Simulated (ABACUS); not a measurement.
Band-structure run, with input and output: NiSi₂ (part 1 of 2)

- system: NiSi₂ (Fm-3m, 3 atoms in the cell)
- method: Kohn-Sham DFT of a periodic cell, PBE, PseudoDojo NC SR 0.4.1 PBE standard, spin-polarised (ABACUS 3.10.1)

The structure derives from an entry of the Crystallography Open Database. It belongs to a series of runs on one base structure; here: bands on the converged density.

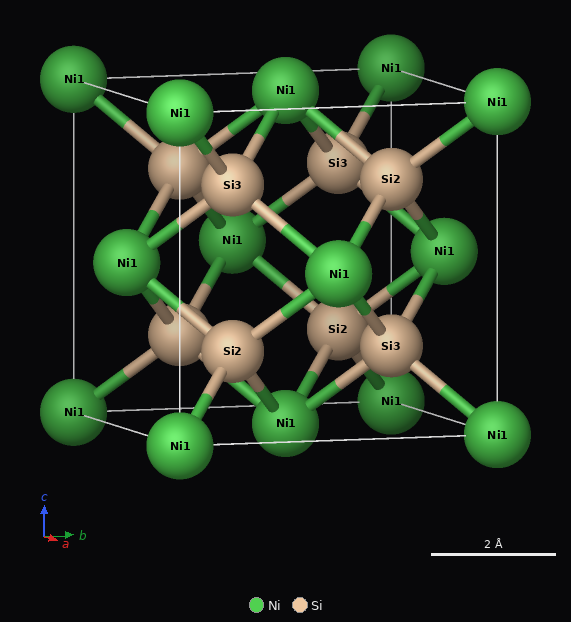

Figure 1. The input geometry (ball-and-stick view of the cell 4 times as large as that of the calculation, set on its symmetry axes, seen slightly off an axis; atoms are numbered from 1 in the order of the input). An atom can appear more than once, as a periodic image. Near neighbours in the periodic cell (some may lie outside the picture): Ni has 8 Si at 2.34 Å; Si has 4 Ni at 2.34 Å.

The input:
```
INPUT_PARAMETERS
suffix              Si2Ni
calculation         nscf
basis_type          lcao
pseudo_dir          ./
orbital_dir         ./
symmetry            -1
dft_functional      pbe
ecutwfc             100.0
pseudo_rcut         7
nspin               2
nbands              24
ks_solver           genelpa
smearing_method     fd
smearing_sigma      0.00367493
scf_thr             1e-07
scf_nmax            100
mixing_type         broyden
mixing_beta         0.4
init_chg            file
out_band            1
```

File STRU:
```
ATOMIC_SPECIES
Ni 58.6934 Ni.upf
Si 28.0850 Si.upf

NUMERICAL_ORBITAL
Ni_confined-atom_7au_4s3p3d1f.orb
Si_confined-atom_7au_3s3p2d1f.orb

LATTICE_CONSTANT
1.8897261246

LATTICE_VECTORS
0.0000000000 2.7030000000 2.7030000000
2.7030000000 0.0000000000 2.7030000000
2.7030000000 2.7030000000 0.0000000000

ATOMIC_POSITIONS
Direct

Ni
0.0
1
0.0000000000 0.0000000000 0.0000000000 1 1 1 mag 1

Si
0.0
2
0.7500000000 0.7500000000 0.7500000000 1 1 1 mag 0
0.2500000000 0.2500000000 0.2500000000 1 1 1 mag 0
```

File KPT:
```
K_POINTS
12
Line
0.00000000 0.00000000 0.00000000 10 // G
0.50000000 0.00000000 0.50000000 10 // X
0.50000000 0.25000000 0.75000000 10 // W
0.37500000 0.37500000 0.75000000 10 // K
0.00000000 0.00000000 0.00000000 10 // G
0.50000000 0.50000000 0.50000000 10 // L
0.62500000 0.25000000 0.62500000 10 // U
0.50000000 0.25000000 0.75000000 10 // W
0.50000000 0.50000000 0.50000000 10 // L
0.37500000 0.37500000 0.75000000 1 // K
0.62500000 0.25000000 0.62500000 10 // U
0.50000000 0.00000000 0.50000000 1 // X
```

Run on 4 threads of Intel Xeon (Sapphire Rapids), 32 GiB of memory available, shared host.

Run as:
```bash
OMP_NUM_THREADS=1 mpirun -np 4 abacus > log
```

What the program printed:
```
ABACUS v3.10.1

               Atomic-orbital Based Ab-initio Computation at UStc

 ------------------------------------------------------------------------------------

 READING GENERAL INFORMATION
                           global_out_dir = OUT.Si2Ni/
                           global_in_card = INPUT
                               pseudo_dir = ./
                              orbital_dir = ./
                                    DSIZE = 4
                                    GSIZE = 1

 READING UNITCELL INFORMATION
                                    ntype = 2
                  lattice constant (Bohr) = 1.88973
              lattice constant (Angstrom) = 1

 READING ATOM TYPE 1
                               atom label = Ni
                      L=0, number of zeta = 4
                      L=1, number of zeta = 3
                      L=2, number of zeta = 3
                      L=3, number of zeta = 1
             number of atom for this type = 1
               magnetization of element 1 = 1

 READING ATOM TYPE 2
                               atom label = Si
                      L=0, number of zeta = 3
                      L=1, number of zeta = 3
                      L=2, number of zeta = 2
                      L=3, number of zeta = 1
             number of atom for this type = 2
               magnetization of element 2 = 0

                        TOTAL ATOM NUMBER = 3
DIRECT COORDINATES
    atom                   x                   y                   z     mag                  vx                  vy                  vz
taud_Ni1            0.0000000000        0.0000000000        0.0000000000  1.0000        0.0000000000        0.0000000000        0.0000000000
taud_Si1            0.7500000000        0.7500000000        0.7500000000  0.0000        0.0000000000        0.0000000000        0.0000000000
taud_Si2            0.2500000000        0.2500000000        0.2500000000  0.0000        0.0000000000        0.0000000000        0.0000000000

                          Volume (Bohr^3) = 266.541
                             Volume (A^3) = 39.4973

 Lattice vectors: (Cartesian coordinate: in unit of a_0)
                   +0              +2.703              +2.703
               +2.703                  +0              +2.703
               +2.703              +2.703                  +0
 Reciprocal vectors: (Cartesian coordinate: in unit of 2 pi/a_0)
             -0.18498            +0.18498            +0.18498
             +0.18498            -0.18498            +0.18498
             +0.18498            +0.18498            -0.18498
 The esolver type has been set to : ksdft_lcao

                PAO radial cut off (Bohr) = 7

 Read in pseudopotential file is Ni.upf
                     pseudopotential type = NC
          exchange-correlation functional = PBE
                 nonlocal core correction = 1
                        valence electrons = 18
                                     lmax = 2
                           number of zeta = 4
                     number of projectors = 6
                           L of projector = 0
                           L of projector = 0
                           L of projector = 1
                           L of projector = 1
                           L of projector = 2
                           L of projector = 2
                PAO radial cut off (Bohr) = 7

 Read in pseudopotential file is Si.upf
                     pseudopotential type = NC
          exchange-correlation functional = PBE
                 nonlocal core correction = 1
                        valence electrons = 4
                                     lmax = 2
                           number of zeta = 2
                     number of projectors = 6
                           L of projector = 0
                           L of projector = 0
                           L of projector = 1
                           L of projector = 1
                           L of projector = 2
                           L of projector = 2
     initial pseudo atomic orbital number = 18
 The readin total magnetization is 1

 SETUP THE ELECTRONS NUMBER
            electron number of element Ni = 18
      total electron number of element Ni = 18
            electron number of element Si = 4
      total electron number of element Si = 8
            AUTOSET number of electrons:  = 26
                           occupied bands = 13
                                   NLOCAL = 93
                                   NBANDS = 24
                                   NBANDS = 24
                                   NLOCAL = 93

%%%%%%%%%%%%%%%%%%%%%%%%%%%%%%%%%%%%%%%%%%%%%%%%%%%%%%%%%%%%%%%%%%%%%%%%%%%%%%%%%%%%%%%%%%%%%%%%%%%%%%%%%%
 Warning: the number of valence electrons in pseudopotential > 10 for Ni: [Ar] 3d8 4s2
 Pseudopotentials with additional electrons can yield (more) accurate outcomes, but may be less efficient.
 If you're confident that your chosen pseudopotential is appropriate, you can safely ignore this warning.
%%%%%%%%%%%%%%%%%%%%%%%%%%%%%%%%%%%%%%%%%%%%%%%%%%%%%%%%%%%%%%%%%%%%%%%%%%%%%%%%%%%%%%%%%%%%%%%%%%%%%%%%%%

 SETUP THE PLANE WAVE BASIS
 energy cutoff for charge/potential (unit:Ry) = 400
            fft grid for charge/potential = [ 45, 45, 45 ]
                        fft grid division = [ 3, 3, 3 ]
        big fft grid for charge/potential = [ 15, 15, 15 ]
                                     nbxx = 900
                                     nrxx = 24300

 SETUP PLANE WAVES FOR CHARGE/POTENTIAL
                    number of plane waves = 35845
                         number of sticks = 1417

 PARALLEL PW FOR CHARGE/POTENTIAL
     PROC   COLUMNS(POT)             PW
        1            354           8960
        2            354           8960
        3            354           8960
        4            355           8965
 --------------- sum -------------------
        4           1417          35845
                            number of |g| = 353
                                  max |g| = 36.1337
                                  min |g| = 0.102652

----------- Double Check Mixing Parameters Begin ------------
mixing_type: broyden
mixing_beta: 0.4
mixing_gg0: 1
mixing_gg0_min: 0.1
mixing_beta_mag: 1.6
mixing_gg0_mag: 0
mixing_ndim: 8
----------- Double Check Mixing Parameters End ------------

 SETUP K-POINTS
                                    nspin = 2
                                   nkstot = 102
K-POINTS DIRECT COORDINATES
 KPOINTS    DIRECT_X    DIRECT_Y    DIRECT_Z  WEIGHT
       1  0.00000000  0.00000000  0.00000000  1.0000
       2  0.05000000  0.00000000  0.05000000  1.0000
       3  0.10000000  0.00000000  0.10000000  1.0000
       4  0.15000000  0.00000000  0.15000000  1.0000
       5  0.20000000  0.00000000  0.20000000  1.0000
       6  0.25000000  0.00000000  0.25000000  1.0000
       7  0.30000000  0.00000000  0.30000000  1.0000
       8  0.35000000  0.00000000  0.35000000  1.0000
       9  0.40000000  0.00000000  0.40000000  1.0000
      10  0.45000000  0.00000000  0.45000000  1.0000
      11  0.50000000  0.00000000  0.50000000  1.0000
      12  0.50000000  0.02500000  0.52500000  1.0000
      13  0.50000000  0.05000000  0.55000000  1.0000
      14  0.50000000  0.07500000  0.57500000  1.0000
      15  0.50000000  0.10000000  0.60000000  1.0000
      16  0.50000000  0.12500000  0.62500000  1.0000
      17  0.50000000  0.15000000  0.65000000  1.0000
      18  0.50000000  0.17500000  0.67500000  1.0000
      19  0.50000000  0.20000000  0.70000000  1.0000
      20  0.50000000  0.22500000  0.72500000  1.0000
      21  0.50000000  0.25000000  0.75000000  1.0000
      22  0.48750000  0.26250000  0.75000000  1.0000
      23  0.47500000  0.27500000  0.75000000  1.0000
      24  0.46250000  0.28750000  0.75000000  1.0000
      25  0.45000000  0.30000000  0.75000000  1.0000
      26  0.43750000  0.31250000  0.75000000  1.0000
      27  0.42500000  0.32500000  0.75000000  1.0000
      28  0.41250000  0.33750000  0.75000000  1.0000
      29  0.40000000  0.35000000  0.75000000  1.0000
      30  0.38750000  0.36250000  0.75000000  1.0000
[... 72 further k points ...]

           k-point number in this process = 102
       minimum distributed K point number = 102
                             nks(nspin=2) = 204
                          nkstot(nspin=2) = 204

[... K-POINTS CARTESIAN COORDINATES: 204 rows ...]

[... K-POINTS DIRECT COORDINATES: 204 rows ...]

 SETUP PLANE WAVES FOR WAVE FUNCTIONS
     energy cutoff for wavefunc (unit:Ry) = 100
              fft grid for wave functions = [ 45, 45, 45 ]
                    number of plane waves = 5577
                         number of sticks = 421

 PARALLEL PW FOR WAVE FUNCTIONS
     PROC   COLUMNS(POT)             PW
        1            105           1394
        2            105           1394
        3            106           1395
        4            105           1394
 --------------- sum -------------------
        4            421           5577

 SET NONLOCAL PSEUDOPOTENTIAL PROJECTORS
 SET NONLOCAL PSEUDOPOTENTIAL PROJECTORS
 max number of nonlocal projetors among all species is 6

 -------------------------------------------
 NONSELF-CONSISTENT
 -------------------------------------------
```
